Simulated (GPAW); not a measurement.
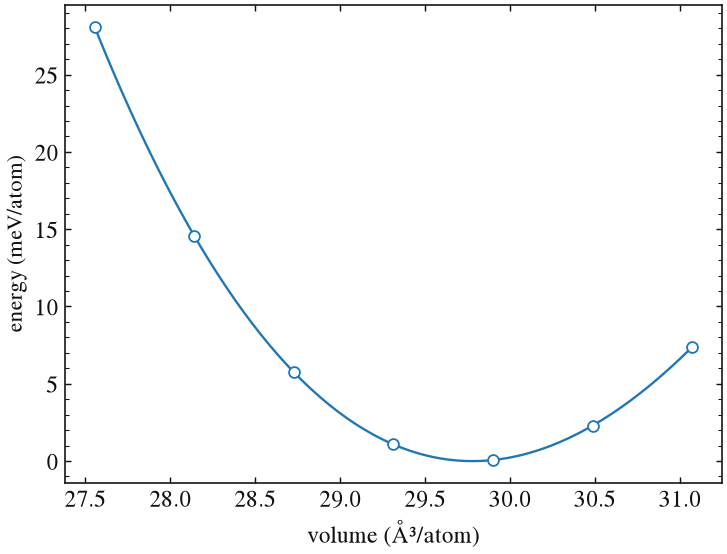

The plot gives the computed energy against volume for Pb, space group P6_3/mmc (No. 194).

Structure:
```
Pb
1.0
     3.48000    0.00000    0.00000
    -1.74000    3.01377    0.00000
     0.00000    0.00000    5.59000
Pb
2
Direct
  0.66667 0.33333 0.75000
  0.33333 0.66667 0.25000
```

Method: PAW DFT in plane waves, on a grid or in atomic orbitals, no spin polarisation; energies at scaled volumes of the given cell, shape and fractions fixed, counted from the fit's minimum, third-order Birch-Murnaghan fit (GPAW 26.7.0). Level: PBEsol.

- k mesh: 9×9×5
- occupations: Fermi–Dirac
- smearing width: 0.05 eV
- potentials: PAW data sets made by gpaw setup for the functional
- wave cutoff: 600 eV
- program settings: basis pw

From this curve and the settings, what does the calculation give for the pressure at the same points?

The pressure falls from 4.38 GPa at volume 27.55 Å³/atom to −1.74 GPa at 31.07 Å³/atom, and changes sign near 29.78 Å³/atom.

| volume (Å³/atom) | pressure (GPa) |
| --- | --- |
| 27.55 | 4.38 |
| 28.14 | 3.02 |
| 28.73 | 1.81 |
| 29.31 | 0.75 |
| 29.90 | −0.19 |
| 30.49 | −1.01 |
| 31.07 | −1.74 |

Caveats: spin-orbit coupling left out, heavy elements; shape and atomic fractions are frozen while scaling, which makes layered, chain and framework solids too stiff.

The PBEsol equation of state behind this (2 atoms in its input) took 3.6 min of wall time on one thread of AMD EPYC 7R43 (Zen 3). The host was shared with other jobs, which can slow a run.
